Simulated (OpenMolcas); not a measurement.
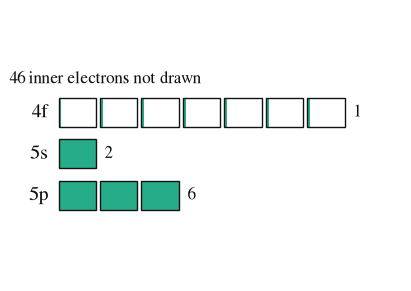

The outer shells of the leading configuration of the lowest level: a box for each of the 2l + 1 orbitals, shaded by the share of the shell that is filled, with the electron count at the right.

## Pr⁴⁺: multiconfigurational calculation

System: Pr⁴⁺, among 8 point charges of −0.5 e at 2.54 Å, hexagonal bipyramid (D6h), axial distortion 1.17, whose field is part of the energies.
Method: state-averaged CASSCF, active space 1 electron in the shell 4f, basis ANO-RCC-VDZP, DKH2 scalar Hamiltonian, spin-orbit coupling by RASSI with atomic mean-field integrals (OpenMolcas).

Input:
```
&GATEWAY
Coord
1

Pr 0.0 0.0 0.0
Basis=ANO-RCC-VDZP
Group=XYZ
NoMove
AngMom=0.0 0.0 0.0
AMFI
XField
4 Angstrom 0
2.540000 0.000000 0.000000 -0.500000
1.270000 2.199705 0.000000 -0.500000
1.270000 -2.199705 0.000000 -0.500000
0.000000 0.000000 2.971800 -0.500000
&SEWARD
&RASSCF
FileOrb=start.orb
Symmetry=2
Spin=2
nActEl=1 0 0
Inactive=15 12
Ras2=0 7
CIRoot=7 7 1
SDav=7
CIMx=300
Iter=120 100
PrWF=0.3
OrbListing=Nothing
MaxOrb=0
>>> COPY $Project.JobIph JOB001
&RASSI
NrOfJobIphs=1 7
1 2 3 4 5 6 7
IphNames
JOB001
EJob
SpinOrbit
DIPRint=1.0
SOCoupling=1000.0
Subsets=2
Property=9
'ANGMOM' 1 'ANGMOM' 2 'ANGMOM' 3 'MLTPL  1' 1 'MLTPL  1' 2 'MLTPL  1' 3
'AMFI' 1 'AMFI' 2 'AMFI' 3
SOProperty=3
'ANGMOM' 1 'ANGMOM' 2 'ANGMOM' 3
```

The file start.orb holds starting orbitals from an earlier step. A driver script formed the levels outside the program, from RASSI's spin-orbit matrix and the active-space energies, averaged over the components of each term or state.

Launched with:
```bash
OMP_NUM_THREADS=1 MOLCAS_MEM=2252 MOLCAS_PROJECT=a pymolcas a.inp > a.log  # once for each step of the input, in one work folder
```

Log (extracts):
```
--- SEWARD ---
Basis set label: PR.ANO-RCC...7S6P4D2F1G.

      Electronic valence basis set:
      ------------------
      Associated Effective Charge  59.000000 au
      Associated Actual Charge     59.000000 au
      Nuclear Model: Point charge

      Shell  nPrim  nBasis  Cartesian Spherical Contaminant
         s      25       7        X
         p      22       6        X
         d      15       4                 X
         f      11       2                 X
         g       4       1                 X
                  Relativistic Douglas-Kroll-Hess integrals:
                    - DKH order of Hamiltonian: 2
                    - DKH order of Properties : 0
                  Atomic mean-field integrals
--- RASSCF ---
Wave function specifications:
      -----------------------------

      Number of closed shell electrons          54
      Number of electrons in active shells       1
      Max number of holes in RAS1 space          0
      Max nr of electrons in RAS3 space          0
      Number of inactive orbitals               27
      Number of active orbitals                  7
      Number of secondary orbitals              34
      Spin quantum number                      0.5
      State symmetry                             2
Orbital specifications:
      -----------------------

      Symmetry species                           1   2
                                                ag  au
      Frozen orbitals                            0   0
      Inactive orbitals                         15  12
      Active orbitals                            0   7
      RAS1 orbitals                              0   0
      RAS2 orbitals                              0   7
      RAS3 orbitals                              0   0
      Secondary orbitals                        21  13
      Deleted orbitals                           0   0
      Number of basis functions                 36  32
      Number of CSFs                             7
      Number of root(s) required                 7
      Iter CI   SX   CI       RASSCF       Energy    max ROT     max BLB   max BLB  Level Ln srch  Step   QN
          iter iter root      energy       change     param      element    value   shift minimum  type update
 Nr of preliminary CI iterations:   1
      Total energies have been shifted. Add                -9000.00 au
        1   1    7    0  -230.00986650    0.00E+00   1.78E-01*  10  23 2 -4.56E-01*  0.00   0.00    SX    NO
        2   1    6    0  -230.30496940   -2.95E-01*  6.92E-02   10  23 1  8.92E-02*  0.09   0.00    SX    NO
        3   1    5    0  -230.31459056   -9.62E-03* -2.97E-02   10  23 2 -1.70E-02*  0.02   0.00    SX    NO
        4   1    5    0  -230.31552119   -9.31E-04* -1.29E-02   13  26 1  7.67E-03*  0.05   0.00    SX    NO
        5   1    5    0  -230.31567059   -1.49E-04*  6.03E-03   12  25 1 -2.84E-03*  0.04   0.70    QN   YES
        6   1    5    0  -230.31570589   -3.53E-05*  3.39E-03   17  20 2 -3.21E-04*  0.04   0.95    QN   YES
        7   1    4    0  -230.31570614   -2.58E-07*  1.60E-03   10  23 1  3.35E-04*  0.04   0.52    LS   YES
        8   1    4    0  -230.31570730   -1.16E-06*  1.05E-04   10  17 2 -1.02E-04*  0.04   1.00    QN   YES
        9   1    4    0  -230.31570734   -3.61E-08* -3.61E-05   10  17 2 -4.82E-05   0.04   1.15    QN   YES
       10   1    4    0  -230.31570734   -3.49E-09   5.74E-05   10  17 2 -1.50E-05   0.04   1.28    QN   YES
      Convergence after 10 iterations
       11   1    4    0  -230.31570734   -3.60E-10   5.74E-05   16  22 2  5.65E-06   0.04   1.28    QN   YES
      Natural orbitals and occupation numbers for root  1
      sym 2:  -0.000000  -0.000000   0.000000   1.000000   0.000000   0.000000   0.000000
      Natural orbitals and occupation numbers for root  2
      sym 2:   0.000000  -0.000000   1.000000   0.000000   0.000000   0.000000   0.000000
      Natural orbitals and occupation numbers for root  3
      sym 2:   0.000000   0.000000   0.000000   0.000000   1.000000   0.000000  -0.000000
::    RASSCF root number  1 Total energy:  -9230.31660759
::    RASSCF root number  2 Total energy:  -9230.31648220
::    RASSCF root number  3 Total energy:  -9230.31648220
::    RASSCF root number  4 Total energy:  -9230.31599314
::    RASSCF root number  5 Total energy:  -9230.31599313
::    RASSCF root number  6 Total energy:  -9230.31427670
::    RASSCF root number  7 Total energy:  -9230.31411644
--- RASSI ---
SPIN-FREE ENERGIES:
  (Shifted by EMIN (a.u.) =      -9230.3166075853)

 SF State       Relative EMIN(au)   Rel lowest level(eV)    D:o, cm**(-1)      L_eff

     1             0.0000000000        0.0000000000              0.0000         3.0
     2             0.0001253865        0.0034119417             27.5192         3.0
     3             0.0001253865        0.0034119417             27.5192         3.0
     4             0.0006144503        0.0167200451            134.8563         3.0
     5             0.0006144503        0.0167200451            134.8563         3.0
     6             0.0023308822        0.0634265369            511.5695         3.0
     7             0.0024911474        0.0677875728            546.7436         3.0
     Dipole printing threshold changed to   1.00000000E+00
Eigenvalues of complex Hamiltonian:
   -----------------------------------
  (Shifted by EMIN (a.u.) =      -9230.3166075853)

 SO State       Relative EMIN(au)   Rel lowest level(eV)    D:o, cm**(-1)     J-value

     1            -0.0081124028        0.0000000000              0.0000         2.5
     2            -0.0081124028        0.0000000000              0.0000         2.5
     3            -0.0077125145        0.0108815176             87.7654         2.1
     4            -0.0077125145        0.0108815176             87.7654         2.1
     5            -0.0060737342        0.0554750012            447.4361         1.2
     6            -0.0060737342        0.0554750012            447.4361         1.2
     7             0.0061907898        0.3892096998           3139.1879         3.5
     8             0.0061907898        0.3892096998           3139.1879         3.5
     9             0.0064067129        0.3950852660           3186.5776         3.2
    10             0.0064067129        0.3950852660           3186.5776         3.2
    11             0.0070409934        0.4123449189           3325.7861         2.6
    12             0.0070409934        0.4123449189           3325.7861         2.6
    13             0.0085618587        0.4537297708           3659.5774         1.4
    14             0.0085618587        0.4537297708           3659.5774         1.4
Weights of the five most important spin-orbit-free states for each spin-orbit state.

 SO State  Total energy (au)           Spin-free states, spin, and weights
 -------------------------------------------------------------------------------------------------------
    1        -0.008112       1 0.5  0.4328    2 0.5  0.2836    3 0.5  0.2836    4 0.5  0.0000    5 0.5  0.0000
    2        -0.008112       1 0.5  0.4328    2 0.5  0.2836    3 0.5  0.2836    4 0.5  0.0000    5 0.5  0.0000
    3        -0.007713       4 0.5  0.3501    5 0.5  0.3501    3 0.5  0.1499    2 0.5  0.1499    1 0.5  0.0000
    4        -0.007713       4 0.5  0.3501    5 0.5  0.3501    3 0.5  0.1499    2 0.5  0.1499    1 0.5  0.0000
    5        -0.006074       6 0.5  0.4155    7 0.5  0.4065    5 0.5  0.0890    4 0.5  0.0890    1 0.5  0.0000
    6        -0.006074       6 0.5  0.4155    7 0.5  0.4065    5 0.5  0.0890    4 0.5  0.0890    1 0.5  0.0000
    7         0.006191       1 0.5  0.5672    2 0.5  0.2164    3 0.5  0.2164    5 0.5  0.0000    6 0.5  0.0000
    8         0.006191       1 0.5  0.5672    2 0.5  0.2164    3 0.5  0.2164    5 0.5  0.0000    6 0.5  0.0000
    9         0.006407       3 0.5  0.3501    2 0.5  0.3501    4 0.5  0.1499    5 0.5  0.1499    1 0.5  0.0000
   10         0.006407       3 0.5  0.3501    2 0.5  0.3501    4 0.5  0.1499    5 0.5  0.1499    1 0.5  0.0000
   11         0.007041       5 0.5  0.4108    4 0.5  0.4108    6 0.5  0.0985    7 0.5  0.0798    1 0.5  0.0000
   12         0.007041       5 0.5  0.4108    4 0.5  0.4108    6 0.5  0.0985    7 0.5  0.0798    1 0.5  0.0000
```

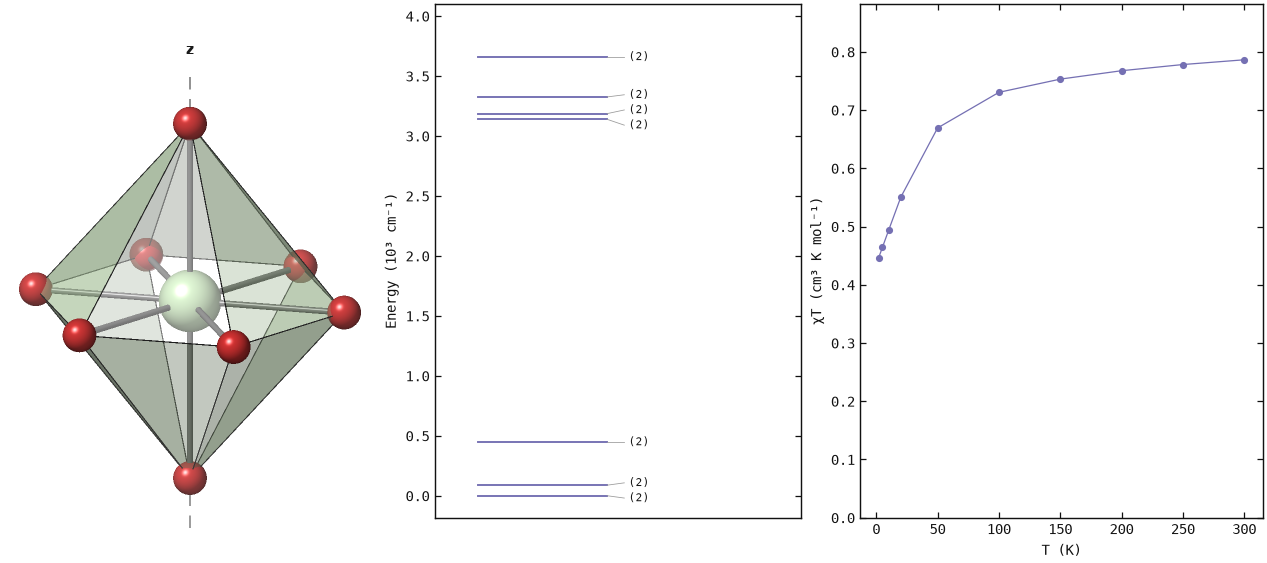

Pr⁴⁺ (4f) among 8 point charges of −0.5 e at 2.54 Å, arranged as: hexagonal bipyramid (D6h), axial distortion 1.17, with its levels and susceptibility. Labels give the representation in O, Td, D4 or D3 as the site allows (double group for half-integer spin) where it could be assigned and, in brackets, the degeneracy; spin-free states, where drawn, share the zero of the spin-orbit levels. Powder susceptibility by Van Vleck's formula. The ground level is a Kramers doublet, 100 % from states of spin multiplicity 2, effective J = 2.50, with |mJ| = 1/2 the largest share (100 %). Its principal g values are 0.87, 2.57 and 2.57, easy-plane. The next level lies at 88 cm⁻¹. The lowest J multiplet spreads over 447 cm⁻¹. χT is 0.447 cm³ K mol⁻¹ at 2 K and 0.786 at 300 K, an effective moment of 2.51 μB.

Key numbers:

```
                                 quantity                      value
                                  outcome                  converged
      energy of the lowest spin-free term        −9230.31661 hartree
    energy of the lowest spin-orbit level        −9230.32472 hartree
largest spread among components of a term                   0.0 cm⁻¹
                                 hardware  1 CPU thread, shared host
                                wall time                        2 s
```

Remarks:

Caveats: point charges have no covalency.
